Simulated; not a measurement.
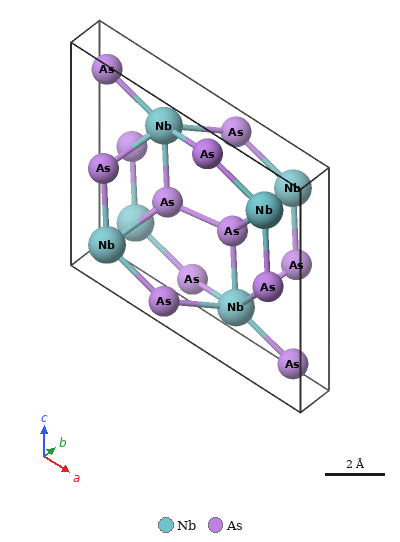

**Figure 1.** The structure as given in the input (ball-and-stick view of the cell of the calculation, seen slightly off an axis).

Single-point calculation, with input and output: NbAs2

System: NbAs2 (12 atoms in the cell).
Method: DFT PBE, scalar-relativistic, plane waves, PAW, no spin polarisation.

The structure derives from an entry of the Crystallography Open Database. It belongs to a series of runs on one base structure; here: the same crystal in its conventional cell.

**Input**
```yaml
crystal:
  lattice:
    - [9.4348434405, 0.0, 0.0]
    - [0.0, 3.4105066128, 0.0]
    - [-3.8625747281, 0.0, 6.8543725548]
  atoms:
    - { symbol: Nb, position: [0.6568434618, 0.5, 0.1958263192] }
    - { symbol: Nb, position: [0.3431565382, 0.5, 0.8041736808] }
    - { symbol: Nb, position: [0.1568434618, 0.0, 0.1958263192] }
    - { symbol: Nb, position: [0.8431565382, 0.0, 0.8041736808] }
    - { symbol: As, position: [0.905190314, 0.5, 0.1068224975] }
    - { symbol: As, position: [0.094809686, 0.5, 0.8931775025] }
    - { symbol: As, position: [0.8585701807, 0.0, 0.4714877449] }
    - { symbol: As, position: [0.1414298193, 0.0, 0.5285122551] }
    - { symbol: As, position: [0.405190314, 0.0, 0.1068224975] }
    - { symbol: As, position: [0.594809686, 0.0, 0.8931775025] }
    - { symbol: As, position: [0.3585701807, 0.5, 0.4714877449] }
    - { symbol: As, position: [0.6414298193, 0.5, 0.5285122551] }
basis:
  ecutwfc: 420
kpoints:
  mp_grid: { grid: [6, 10, 6] }
hamiltonian:
  xc: pbe
scf:
  occupations: { method: gaussian, width: 0.1 }
output:
  forces: true
  stress: true
  eigenvalues: true
```

Machine: 1 thread of Intel Xeon @ 2.50GHz (Skylake/Cascade Lake), 64 GiB of memory available, shared host.

Run as:
```bash
dft run input.yaml --threads 1 --pin off --max-ram 2560MiB --backend cpu --events-out ev --progress --plain --runs-dir out
```

**Output**
```
Engine: dft, x86_64-unknown-linux-gnu
Pseudopotentials: kind: paw
Pseudopotential: Nb, paw, valence charge 13, recommended cutoff 420 eV (normal), Nb.paw
Pseudopotential: As, paw, valence charge 15, recommended cutoff 420 eV (normal), As.paw
Functional definition: PBE
  parameter kappa = 0.804
  parameter beta = 0.06672455060314922
  exchange = pbe_x(kappa = kappa, mu = beta*pi^2/3)
  correlation = pbe_c(beta = beta)
Crystal: 12 atoms, lattice volume = 220.557 Å³
Basis set: ecut = 420 eV, 4341 PW (Γ), exchange–correlation on 128×48×108 points (8 copies of the dense FFT grid, shifted against one another)
Bands: 104, of which v1, the nominal top of the filled ones, is band 86 counted from 1 (85 counted from 0)
Symmetry: 8 space group operations
Space group: C2/m (ITA 12), of the structure as read, at distance tolerance 6.0e-5 Å
k-points: 120 of 360
Non-local potential: Nb, projectors of the file, l = 0: 3, l = 1: 2, l = 2: 2, l = 3: 1
Non-local potential: As, projectors of the file, l = 0: 2, l = 1: 2, l = 2: 3, l = 3: 1
PAW form: soft (Blöchl's): semilocal exchange-correlation on the pseudo side does not see the compensation charge
PAW one-centre angular grid: Nb, 590 points (default); XC on 64 Gauss nodes
PAW one-centre angular grid: As, 590 points (default); XC on 64 Gauss nodes
Initial density: superposition of atomic densities (neutral atoms: chi_scale 0, normalization atom), corrected by the library's trained network
Initial wavefunctions: pseudopotential atomic-orbital guess
Functional: x = pbe(κ = 0.804, μ = 0.2195149727645171), c = pbe(β = 0.06672455060314922)
SCF iter   1: F=—  HF=-57064.670696 eV  |F-HF|=—  |Δ(HF+E_count)|=         —  Δρ=4.71e-3  dr2=2.27e-2  ethr=1.77e-3  ⟨swp⟩=5.5  Hψ=45772  notcnv=0  defer=51
preconditioner: auto → Kerker (q_TF=auto, 2.618 Å⁻¹)  [metal: Δε(μ)=0.022 eV  Ē_g=7.576 eV  σ=0.100 eV  W_gap=0.12  n_scr=72 (ndim 8)  ℏωp=19.4 eV  f_vac=0.000  D(μ)=1.38/eV (n_scr^D=6)]
SCF iter   2: F=—  HF=-57064.677826 eV  |F-HF|=—  |Δ(HF+E_count)|=   7.13e-3  Δρ=2.82e-3  dr2=9.35e-3  ethr=1.32e-5  ⟨swp⟩=1.0  Hψ=14400  notcnv=0  defer=57
SCF iter   3: F=—  HF=-57064.682454 eV  |F-HF|=—  |Δ(HF+E_count)|=   4.63e-3  Δρ=3.34e-4  dr2=4.44e-4  ethr=5.44e-6  ⟨swp⟩=2.6  Hψ=18986  notcnv=0  defer=57
SCF iter   4: F=—  HF=-57064.682127 eV  |F-HF|=—  |Δ(HF+E_count)|=   3.27e-4  Δρ=2.30e-4  dr2=1.86e-4  ethr=2.58e-7  ⟨swp⟩=2.0  Hψ=20931  notcnv=0  defer=57
SCF iter   5: F=—  HF=-57064.682138 eV  |F-HF|=—  |Δ(HF+E_count)|=   1.16e-5  Δρ=5.83e-5  dr2=1.84e-5  ethr=1.08e-7  ⟨swp⟩=2.0  Hψ=20941  notcnv=0  defer=57
SCF iter   6: F=—  HF=-57064.682258 eV  |F-HF|=—  |Δ(HF+E_count)|=   1.20e-4  Δρ=1.70e-5  dr2=1.35e-6  ethr=1.07e-8  ⟨swp⟩=2.0  Hψ=20985  notcnv=0  defer=57
SCF iter   7: F=—  HF=-57064.682258 eV  |F-HF|=—  |Δ(HF+E_count)|=   4.57e-8  Δρ=6.19e-6  dr2=2.43e-7  ethr=7.84e-10  ⟨swp⟩=2.0  Hψ=20980  notcnv=0  defer=57
SCF iter   8: F=-57064.682258 eV  HF=-57064.682258 eV  |F-HF|=1.43e-8  |Δ(HF+E_count)|=   1.67e-7  Δρ=3.36e-6  dr2=3.37e-8  ethr=5.81e-11  ⟨swp⟩=8.4  Hψ=56273  notcnv=0
SCF 1 converged in 8 iterations: F = -57064.682258 eV  dr2 = 3.37e-8
  greatest PAW one-centre occupation: 0.999 electrons in one spin orbital (limit 2), on the As atom at site 11 (counted from 0), in its partial waves of l = 2
SCF converged after 8 iterations
Free energy (F): -57064.682258 eV
Harris-Foulkes:  -57064.682258 eV  (|F-HF|=1.43e-8)
Internal energy: -57064.675317 eV  (E = F + TS)
E sigma→0 (E₀):  -57064.678788 eV
Entropy (-TS):   -0.006941 eV (-0.578 meV/atom)
Fermi energy:    14.270496 eV
--- Per-component energies (eV) ---
  E_band       = -1858.897378
  E_kinetic    = 2405.294392
  E_local      = -14934.313872  (includes V_loc(G=0)·N_el)
  E_nonlocal   = -4884.821172
  E_hartree    = 7812.395803
  E_xc         = -1339.988001
  E_vxc        = -1492.071886  (∫ρ·V_xc dr)
  E_paw        = -26977.759180  (= ΣΔE_a)
  E_vpaw       = 1422.229911  (= ΣTr[D̂ρ^β])
  E_aug_tail   = 0.000093  (compensation charges beyond the density's cutoff)
  E_ewald      = -19145.483379
  E_smearing   = -0.006941  (= −TS)
  E_closure    = -0.000000  (closes the sum)
  Σ components = -57064.682258   (vs F -57064.682258, Δ=0.00e0)
--- Forces (eV/Å), atoms counted from 1 ---
  atom   1  Nb    -0.00574947    -0.00000000    -0.00426806
  atom   2  Nb     0.00574947     0.00000000     0.00426806
  atom   3  Nb    -0.00574947    -0.00000000    -0.00426806
  atom   4  Nb     0.00574947     0.00000000     0.00426806
  atom   5  As     0.00120669    -0.00000000    -0.00132876
  atom   6  As    -0.00120669     0.00000000     0.00132876
  atom   7  As    -0.00046824    -0.00000000     0.00284686
  atom   8  As     0.00046824     0.00000000    -0.00284686
  atom   9  As     0.00120669    -0.00000000    -0.00132876
  atom  10  As    -0.00120669     0.00000000     0.00132876
  atom  11  As    -0.00046824    -0.00000000     0.00284686
  atom  12  As     0.00046824     0.00000000    -0.00284686
  max |Σ_I F_I| component: 2.60e-18 eV/Å
--- Stress (GPa, compression-positive) ---
       -0.016387       0.000000      -0.006370
        0.000000       0.041435       0.000000
       -0.006372       0.000000      -0.019530
  P = ⅓ Tr σ = 0.0018 GPa (0.018 kbar)
--- Band table (eV; the first three rows and the last of 120) ---
  k-point 0: bands = ["-40.7294", "-40.7287", "-40.7033", "-40.7029", "-21.3726", "-21.3641", "-21.3452", "-21.3111", "-21.3105", "-21.2924", "-21.2820", "-21.2756", "-21.2628", "-21.2530", "-21.2461", "-21.2327", "-21.2203", "-21.2166", "-21.2160", "-21.2130", "-21.2089", "-21.1986", "-21.1956", "-21.1873", "-21.0667", "-21.0639", "-21.0572", "-21.0557", "-21.0529", "-21.0522", "-21.0504", "-21.0503", "-21.0345", "-21.0340", "-21.0272", "-21.0262", "-21.0258", "-21.0255", "-21.0243", "-21.0231", "-21.0179", "-21.0134", "-21.0039", "-21.0036", "-16.9575", "-16.9398", "-16.8834", "-16.8530", "-16.8248", "-16.8163", "-16.7493", "-16.7438", "-16.7165", "-16.7145", "-16.6649", "-16.6532", "0.6303", "2.4572", "2.4844", "2.5251", "2.9120", "3.3169", "4.1954", "5.7246", "8.4617", "9.2572", "9.7297", "9.8554", "10.0921", "10.2913", "11.4760", "11.6665", "12.0139", "12.2946", "12.4032", "12.4064", "12.5450", "12.5609", "12.6062", "13.1905", "13.4090", "13.4172", "13.4893", "13.9997", "14.0676", "14.1519", "14.7781", "15.0169", "15.0655", "15.4330", "16.0291", "16.2130", "16.4356", "16.6680", "17.0320", "17.1372", "17.3738", "17.6750", "17.7319", "17.8154", "18.0655", "18.5883", "18.8222", "19.2560"]
  k-point 1: bands = ["-40.7293", "-40.7287", "-40.7032", "-40.7030", "-21.3725", "-21.3641", "-21.3452", "-21.3111", "-21.3105", "-21.2924", "-21.2820", "-21.2756", "-21.2628", "-21.2530", "-21.2461", "-21.2327", "-21.2203", "-21.2166", "-21.2160", "-21.2130", "-21.2089", "-21.1986", "-21.1956", "-21.1873", "-21.0667", "-21.0639", "-21.0572", "-21.0557", "-21.0529", "-21.0522", "-21.0504", "-21.0503", "-21.0345", "-21.0340", "-21.0272", "-21.0262", "-21.0258", "-21.0255", "-21.0243", "-21.0231", "-21.0179", "-21.0134", "-21.0039", "-21.0036", "-16.9536", "-16.9442", "-16.8806", "-16.8550", "-16.8242", "-16.8173", "-16.7488", "-16.7444", "-16.7159", "-16.7150", "-16.6622", "-16.6558", "0.7015", "2.2822", "2.3359", "2.5190", "3.0017", "3.4498", "4.2801", "5.7299", "8.5369", "9.2209", "9.4099", "9.7059", "9.8278", "11.0209", "11.6616", "11.7165", "11.9691", "12.0628", "12.2971", "12.3537", "12.6200", "12.7005", "12.7793", "13.2309", "13.3281", "13.3944", "13.4121", "13.7777", "14.0736", "14.1563", "14.8782", "15.1809", "15.2021", "15.5717", "15.9277", "15.9600", "16.2068", "16.5607", "17.0042", "17.0247", "17.3676", "17.7816", "17.8544", "18.0259", "18.0952", "18.3597", "18.8258", "19.2266"]
  k-point 2: bands = ["-40.7291", "-40.7289", "-40.7032", "-40.7031", "-21.3725", "-21.3641", "-21.3452", "-21.3111", "-21.3105", "-21.2924", "-21.2820", "-21.2755", "-21.2628", "-21.2530", "-21.2460", "-21.2327", "-21.2202", "-21.2166", "-21.2161", "-21.2130", "-21.2089", "-21.1986", "-21.1956", "-21.1873", "-21.0666", "-21.0639", "-21.0572", "-21.0557", "-21.0529", "-21.0522", "-21.0504", "-21.0503", "-21.0345", "-21.0340", "-21.0272", "-21.0262", "-21.0258", "-21.0255", "-21.0244", "-21.0230", "-21.0179", "-21.0134", "-21.0039", "-21.0036", "-16.9520", "-16.9450", "-16.8762", "-16.8597", "-16.8229", "-16.8190", "-16.7476", "-16.7455", "-16.7162", "-16.7148", "-16.6613", "-16.6569", "0.8908", "1.9200", "2.2321", "2.3546", "3.2555", "3.6017", "4.4118", "5.7379", "8.7734", "8.7906", "9.2457", "9.5265", "9.8587", "11.2977", "11.7858", "11.9076", "12.0567", "12.2120", "12.2428", "12.4623", "12.5423", "12.6816", "12.8184", "13.1206", "13.2264", "13.4097", "13.5982", "13.6430", "13.8940", "14.2841", "14.8505", "14.8853", "15.5345", "15.7981", "15.8118", "15.9239", "16.0250", "16.7328", "16.7399", "16.9457", "17.4061", "17.6278", "17.7344", "17.8899", "18.0344", "18.5628", "18.8931", "18.9424"]
  k-point 119: bands = ["-40.7159", "-40.7159", "-40.6904", "-40.6904", "-21.3653", "-21.3653", "-21.3337", "-21.3337", "-21.2956", "-21.2956", "-21.2802", "-21.2802", "-21.2556", "-21.2556", "-21.2387", "-21.2387", "-21.2206", "-21.2206", "-21.2182", "-21.2182", "-21.1995", "-21.1995", "-21.1889", "-21.1889", "-21.0641", "-21.0641", "-21.0620", "-21.0620", "-21.0456", "-21.0456", "-21.0448", "-21.0448", "-21.0373", "-21.0373", "-21.0314", "-21.0314", "-21.0258", "-21.0258", "-21.0212", "-21.0212", "-21.0149", "-21.0149", "-21.0023", "-21.0023", "-16.9575", "-16.9575", "-16.9113", "-16.9113", "-16.8990", "-16.8990", "-16.8405", "-16.8405", "-16.7956", "-16.7956", "-16.6310", "-16.6310", "2.7710", "2.7710", "3.4318", "3.4318", "4.1872", "4.1872", "4.7878", "4.7878", "8.7996", "8.7996", "9.0317", "9.0317", "9.7437", "9.7437", "9.9112", "9.9112", "10.6489", "10.6489", "11.7199", "11.7199", "11.9067", "11.9067", "12.3870", "12.3870", "12.5592", "12.5592", "12.8780", "12.8780", "13.6064", "13.6064", "14.7483", "14.7483", "15.5014", "15.5014", "16.1766", "16.1766", "16.7418", "16.7418", "17.3565", "17.3565", "17.4074", "17.4074", "17.8739", "17.8739", "18.0057", "18.0057", "18.7023", "18.7023"]
```

**Results in brief**

```json
{"quantity": "outcome", "value": "converged"}
{"quantity": "space group (tolerance 0.01 Å)", "value": "C2/m (12)"}
{"quantity": "electrons treated", "value": "172"}
{"quantity": "free energy", "value": "−57064.6823 eV"}
{"quantity": "Fermi energy", "value": "14.270 eV"}
{"quantity": "gap on the k-point mesh", "value": "none (metallic)"}
{"quantity": "pressure", "value": "0.00 GPa"}
{"quantity": "largest force (length of the vector)", "value": "0.007 eV/Å"}
{"quantity": "wall time", "value": "2.4 min"}
{"quantity": "peak memory", "value": "1.8 GiB"}
```
